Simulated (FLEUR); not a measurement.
# CrPdO2: parallel and opposed starts

Aim: find out whether CrPdO2 carries moments, and which collinear order costs least.

Main program and level: FLEUR MaX-R8.1; PBEsol; all-electron FLAPW, Dirac cores, scalar-relativistic bands.

Experimental background.

For PdCrO2, delafossite (NaCl-flux-grown single crystal, zero field, 2 K), “Magnetic structure of the conductive triangular-lattice antiferromagnet PdCrO2” (2014, arxiv:1403.2804) gives, by single-crystal neutron diffraction, magnetic refinement: moment (ordered moment per Cr, 120-degree structure models (3) and (4)) 2.2 μB [model-dependent refined moment; no uncertainty given; coplanar and non-coplanar models …].

### 1. The starting structure

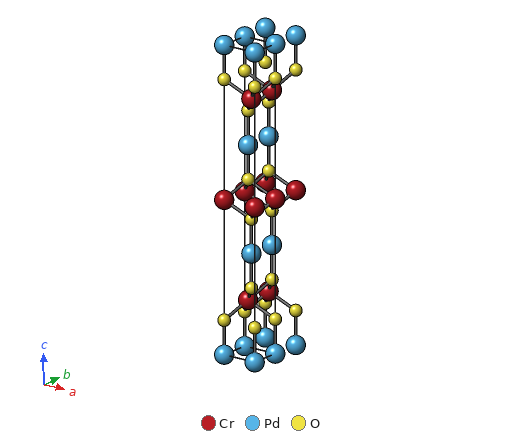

Start, viewed slightly off an axis; chromium red, palladium blue, oxygen yellow. 1×2×1 cells are drawn. This picture shows the conventional cell, with its axes. Some periodic images of atoms are drawn too.

The cell comes from a database of computed structures and need not be the stable phase.

### 2. Run 1 (ferro +)

The parallel start is the test of whether parallel moments hold.

inpgen writes inp.xml from crystal.txt; cutoffs, mixing, functional, smearing and local orbitals are then set in the file. The k list default-1 (kpts.xml, not shown) is a Γ-centred 8×8×8 mesh; where the ranks do not divide the number of points, some are split in two of half the weight.

File inp.xml:

```
<?xml version="1.0" encoding="UTF-8" standalone="no"?>
<fleurInput fleurInputVersion="0.39">
   <comment>
      CrPdO2
   </comment>
   <calculationSetup>
      <cutoffs Kmax="4.4" Gmax="13.2" GmaxXC="13.2" numbands="0"/>
      <scfLoop itmax="130" minDistance="0.00002" maxIterBroyd="15" imix="Anderson" alpha="0.05" precondParam="0.0" spinf="2.0" sdNocoIR="T"/>
      <coreElectrons ctail="T" frcor="F" kcrel="0" coretail_lmax="0"/>
      <xcFunctional name="PBEs" relativisticCorrections="F"/>
      <magnetism jspins="2"/>
      <soc l_soc="F" theta="0.0" phi="0.0" spav="F"/>
      <expertModes spex="0" secvar="F"/>
      <geometryOptimization l_f="F" forcealpha="1.0" forcemix="BFGS" epsdisp="0.00001" epsforce="0.00001"/>
      <ldaU l_linMix="F" mixParam="0.05" spinf="1.0"/>
   </calculationSetup>
   <cell>
      <bzIntegration valenceElectrons="42.0" mode="hist" fermiSmearingEnergy="0.00293995">
         <kPointListSelection listName="default-1"/>
         <xi:include xmlns:xi="http://www.w3.org/2001/XInclude" href="kpts.xml"> </xi:include>
      </bzIntegration>
      <xi:include xmlns:xi="http://www.w3.org/2001/XInclude" href="sym.xml"> </xi:include>
      <bulkLattice scale="1.0">
         <bravaisMatrix>
            <row-1>    2.7817832282459318     1.6060632955983400    11.3750129740966681</row-1>
            <row-2>   -2.7817832282459318     1.6060632955983400    11.3750129740966681</row-2>
            <row-3>    0.0000000000000000    -3.2121265913667556    11.3750129740777712</row-3>
         </bravaisMatrix>
      </bulkLattice>
   </cell>
   <atomSpecies>
      <species name="Chromium (3.000" element="Cr" atomicNumber="24">
         <mtSphere radius="2.32" gridPoints="767" logIncrement="0.016"/>
         <atomicCutoffs lmax="8" lnonsphr="6"/>
         <electronConfig flipSpins="F">
            <coreConfig>(1s1/2) (2s1/2) (2p1/2) (2p3/2)</coreConfig>
            <valenceConfig>(3s1/2) (3p1/2) (3p3/2) (4s1/2) (3d3/2) (3d5/2)</valenceConfig>
            <stateOccupation state="(4s1/2)" spinUp="0.5" spinDown="0.5"/>
            <stateOccupation state="(3d3/2)" spinUp="1.0" spinDown="1.0"/>
            <stateOccupation state="(3d5/2)" spinUp="3.0" spinDown="0.0"/>
         </electronConfig>
         <energyParameters s="4" p="4" d="3" f="4"/>
         <lo type="SCLO" l="0" n="3" eDeriv="0"/>
         <lo type="SCLO" l="1" n="3" eDeriv="0"/>
      </species>
      <species name="Palladium (Pd)" element="Pd" atomicNumber="46">
         <mtSphere radius="2.39" gridPoints="791" logIncrement="0.016"/>
         <atomicCutoffs lmax="8" lnonsphr="6"/>
         <electronConfig flipSpins="F">
            <coreConfig>(1s1/2) (2s1/2) (2p1/2) (2p3/2) (3s1/2) (3p1/2) (3p3/2) (4s1/2) (3d3/2) (3d5/2)</coreConfig>
            <valenceConfig>(4p1/2) (4p3/2) (5s1/2) (4d3/2) (4d5/2)</valenceConfig>
            <stateOccupation state="(5s1/2)" spinUp="0.500000" spinDown="0.500000"/>
            <stateOccupation state="(4d3/2)" spinUp="1.800000" spinDown="1.800000"/>
            <stateOccupation state="(4d5/2)" spinUp="2.700000" spinDown="2.700000"/>
         </electronConfig>
         <energyParameters s="5" p="5" d="4" f="4"/>
         <lo type="SCLO" l="1" n="4" eDeriv="0"/>
      </species>
      <species name="Oxygen (O)" element="O" atomicNumber="8">
         <mtSphere radius="1.31" gridPoints="433" logIncrement="0.024"/>
         <atomicCutoffs lmax="6" lnonsphr="4"/>
         <electronConfig flipSpins="F">
            <coreConfig>(1s1/2)</coreConfig>
            <valenceConfig>(2s1/2) (2p1/2) (2p3/2)</valenceConfig>
            <stateOccupation state="(2p1/2)" spinUp="0.666667" spinDown="0.666667"/>
            <stateOccupation state="(2p3/2)" spinUp="1.333333" spinDown="1.333333"/>
         </electronConfig>
         <energyParameters s="2" p="2" d="3" f="4"/>
      </species>
   </atomSpecies>
   <atomGroups>
      <atomGroup species="Chromium (3.000">
         <relPos label="                   1">1.000/2.000 1.000/2.000 1.000/2.000</relPos>
         <force calculate="T" relaxXYZ="TTT"/>
      </atomGroup>
      <atomGroup species="Palladium (Pd)">
         <relPos label="                   2">.0000000000 .0000000000 .0000000000</relPos>
         <force calculate="T" relaxXYZ="TTT"/>
      </atomGroup>
      <atomGroup species="Oxygen (O)">
         <relPos label="                   3">-.1113259100 -.1113259100 -.1113259100</relPos>
         <relPos label="                   4">.1113259100 .1113259100 .1113259100</relPos>
         <force calculate="T" relaxXYZ="TTT"/>
      </atomGroup>
   </atomGroups>
   <output dos="F" band="F" slice="F">
      <bandDOS minEnergy="-.5*Htr" maxEnergy="0.5*Htr" sigma="0.015" storeEVData="T"/>
      <plotting iplot="0" polar="F">
         <plot TwoD="T" vec1="  1.0  0.0  0.0" vec2="  0.0  1.0  0.0" vec3="  0.0  0.0  1.0" zero="  0.0  0.0  0.0" file="plot"/>
      </plotting>
      <moessbauerParams electricFieldGradient="F" isomerShift="F" coreHyperfine="F" valenceHyperfine="F"/>
   </output>
</fleurInput>
```

File crystal.txt:

```
CrPdO2
&input film=F cartesian=F /
1.47205629008  0.84989209531  6.01939763970
-1.47205629008  0.84989209531  6.01939763970
0.00000000000  -1.69978419071  6.01939763969
1.8897261246
1.0 1.0 1.0

4
24 0.50000000000  0.50000000000  0.50000000000 : 3.000
46 0.00000000000  0.00000000000  0.00000000000
8 0.88867409000  0.88867409000  0.88867409000
8 0.11132591000  0.11132591000  0.11132591000

&kpt div1=8 div2=8 div3=8 gamma=T /
```

Run with:

```console
OMP_NUM_THREADS=1 inpgen -f crystal.txt > inpgen.log  # inp.xml is then edited as shown
OMP_NUM_THREADS=1 mpirun -n 4 fleur_MPI > fleur.log
```

The log of the run:

```text
Welcome to FLEUR        (www.flapw.de)
      MaX-Release 8.1          (www.max-centre.eu)

 ========== k-point set info ==========
 Selected k-point list: default-1
 k-point list type: mesh
 0 x 0 x 0
 Number of k points: 68

 ------------Calculation Setup---------------------------
 Number of MPI-tasks      :            4
 Number of PE/node        :            4
 Number of OMP-threads    :            1
 k-points in parallel     :            4
 pe's per k-point         :            1
 No of k-point loops      :           17
 Eigenvalue solver        :       lapack
 Number of basis functions:          472
 Approximate size of matrices (H+S) per k-point:         0.003 GB
 --------------------------------------------------------
 Iteration:     1   Distance:      41.54733825 me/bohr^3
 Iteration:     2   Distance:      31.12572206 me/bohr^3
 Iteration:     3   Distance:      25.76121983 me/bohr^3
 Iteration:     4   Distance:      13.73182567 me/bohr^3
 Iteration:     5   Distance:      13.54432395 me/bohr^3
 Iteration:     6   Distance:       2.62491150 me/bohr^3
 Iteration:     7   Distance:       2.22827434 me/bohr^3
 Iteration:     8   Distance:       2.25980490 me/bohr^3
 Iteration:     9   Distance:       0.95569962 me/bohr^3
 Iteration:    10   Distance:       1.01490718 me/bohr^3
 Iteration:    11   Distance:       0.76982686 me/bohr^3
 Iteration:    12   Distance:       0.15051526 me/bohr^3
 Iteration:    13   Distance:       0.17754759 me/bohr^3
 Iteration:    14   Distance:       0.08148026 me/bohr^3
 Iteration:    15   Distance:       0.08451778 me/bohr^3
 Iteration:    16   Distance:       0.03177116 me/bohr^3
 Iteration:    17   Distance:       0.02288632 me/bohr^3
 Iteration:    18   Distance:       0.01590815 me/bohr^3
 Iteration:    19   Distance:       0.00902293 me/bohr^3
 Iteration:    20   Distance:       0.00556860 me/bohr^3
 Iteration:    21   Distance:       0.00184685 me/bohr^3
 Iteration:    22   Distance:       0.00061187 me/bohr^3
 Iteration:    23   Distance:       0.00055855 me/bohr^3
 Iteration:    24   Distance:       0.00011079 me/bohr^3
 Iteration:    25   Distance:       0.00002377 me/bohr^3
 Iteration:    26   Distance:       0.00001896 me/bohr^3

 ********************************************************************
 Run finished successfully
 Stop message:
   all done
 ********************************************************************

--- out.xml (last complete iteration) ---
<iteration numberForCurrentRun="   26" overallNumber="   26">
         [... left out ...]
         <bandgap value="0.0099136866" units="eV"/>
         <sumValenceSingleParticleEnergies value="-18.0275638935" units="Htr"/>
         <FermiEnergy value="0.3252903098" units="Htr"/>
         <valenceDensity>
            <mtCharges spin="1">
               <mtCharge atomType="1" total="7.7452175" s="1.1488019" p="3.2004745" d="3.3062242" f="0.0657278"/>
               <mtCharge atomType="2" total="7.2708849" s="0.1456582" p="3.0996951" d="3.9896773" f="0.0259869"/>
               <mtCharge atomType="3" total="2.0668036" s="0.6419113" p="1.4194258" d="0.0048333" f="0.0005452"/>
            </mtCharges>
            <mtCharges spin="2">
               <mtCharge atomType="1" total="5.0667949" s="1.1253035" p="3.1822337" d="0.6730369" f="0.0616654"/>
               <mtCharge atomType="2" total="7.2347373" s="0.1395311" p="3.0973895" d="3.9632950" f="0.0249004"/>
               <mtCharge atomType="3" total="2.0718616" s="0.6424019" p="1.4265306" d="0.0026198" f="0.0002602"/>
            </mtCharges>
            <spinDependentCharge spin="1" total="22.4215015" interstitial="3.2717919" mtSpheres="19.1497097"/>
            <spinDependentCharge spin="2" total="19.5784985" interstitial="3.1332430" mtSpheres="16.4452555"/>
            <totalCharge value="42.0000000000"/>
         </valenceDensity>
         [... left out ...]
         <allElectronCharges>
            <spinDependentCharge spin="1" total="44.4215015" interstitial="3.2727470" mtSpheres="41.1487545"/>
            <spinDependentCharge spin="2" total="41.5784985" interstitial="3.1341980" mtSpheres="38.4443005"/>
            <totalCharge value="85.9999999823"/>
         </allElectronCharges>
         <magneticMomentsInMTSpheres units="muBohr">
            <globalMagMoment atomType="1" vec="0.00000   0.00000   2.67842"/>
            <localMagMoment atomType="1" vec="0.00000   0.00000   2.67842"/>
            <globalMagMoment atomType="2" vec="0.00000   0.00000   0.03615"/>
            <localMagMoment atomType="2" vec="0.00000   0.00000   0.03615"/>
            <globalMagMoment atomType="3" vec="0.00000   0.00000  -0.00506"/>
            <localMagMoment atomType="3" vec="0.00000   0.00000  -0.00506"/>
         </magneticMomentsInMTSpheres>
         <moessbauerParams unitsHFF="kG" unitsIS="e/bohr^3" unitsEFG="Htr/bohr^2">
         </moessbauerParams>
         <totalEnergy value="    -6244.4984904540" units="Htr">
            <sumOfEigenvalues value="    -3697.4488041528">
               <coreElectrons value="-3679.4212402593"/>
               <valenceElectrons value="-18.0275638935"/>
            </sumOfEigenvalues>
            <densityCoulombPotentialIntegral value="-9906.3934898022"/>
            <densityEffectivePotentialIntegral value="-10176.6764240685"/>
            <chargeDenXCDenIntegral value="-206.0156568298"/>
            <FockExchangeEnergyValence value="0.0000000000"/>
            <FockExchangeEnergyCore value="0.0000000000"/>
            <atomTypeDependentContributions atomType="1">
               <electronNucleiInteractionDifferentMTs value="1249.5443619216"/>
               <MadelungTerm value="-9.2302178897"/>
            </atomTypeDependentContributions>
            <atomTypeDependentContributions atomType="2">
               <electronNucleiInteractionDifferentMTs value="6101.4707344072"/>
               <MadelungTerm value="-22.1151733566"/>
            </atomTypeDependentContributions>
            <atomTypeDependentContributions atomType="3">
               <electronNucleiInteractionDifferentMTs value="170.1547511111"/>
               <MadelungTerm value="-11.9984699527"/>
            </atomTypeDependentContributions>
            <tkbTimesEntropy value="0.0013179374"/>
            <freeEnergy value="-6244.4998083915"/>
            <extrapolationTo0K value="-6244.4991494228"/>
         </totalEnergy>
         <densityConvergence units="me/bohr^3">
            <chargeDensity spin="1" distance="0.0000136610"/>
            <chargeDensity spin="2" distance="0.0000111849"/>
            <overallChargeDensity distance="0.0000189565"/>
            <spinDensity distance="0.0000162513"/>
         </densityConvergence>
      </iteration>
```

It took 90 s on 4 MPI ranks of Arm Neoverse V2, shared host; peak memory 0.32 GiB; 6 min of CPU time.

Spin moment in the muffin-tin sphere by atom:

| atom | spin moment in the muffin-tin sphere (μB) |
| --- | --- |
| Cr1 | 2.68 |
| Pd2 | 0.04 |
| O3 | -0.01 |
| O4 | -0.01 |

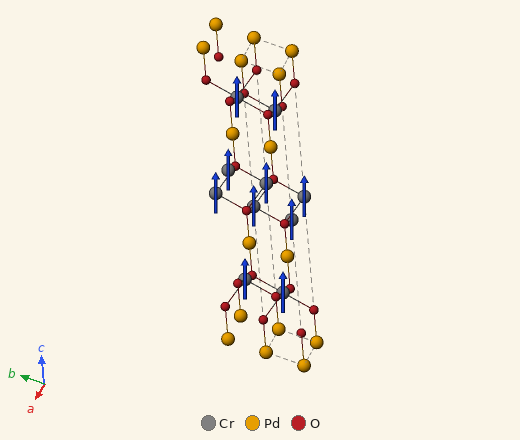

Spin moment in the muffin-tin sphere as arrows, the longest 2.68 μB. Up and down stand for the sign. Arrows give size and sign along the axis of quantisation, drawn up and down the page. 1×2×1 conventional cells are drawn. Some periodic images of atoms are drawn too.

Numbers from this step:

```
free energy                                                       : -169921.4962 eV
program's band gap on this mesh (in a metal only a level spacing) : 0.009914 eV
magnetization                                                     : 2.843 μB
final state                                                       : ferromagnetic
```

After 26 cycles the largest moment stands at 2.68 μB.

(Part 1 of 3 ends here.)

[Logs and program files are shortened in this print: banners, set-up blocks, solver, clock and traceback lines can be left out without a mark of their own.]

[Logs are printed without paths, hosts, clocks, repeated set-up lines and the standing remarks that a program may print on its own settings, such as how far it seeks lower states.]

[Hosts, paths, dates, database ids (printed as entryN), source tags and the programs' standing remarks are cut or masked in the printed files.]

[Where a cell is said to come from a database of computed structures, the database is the Materials Project.]
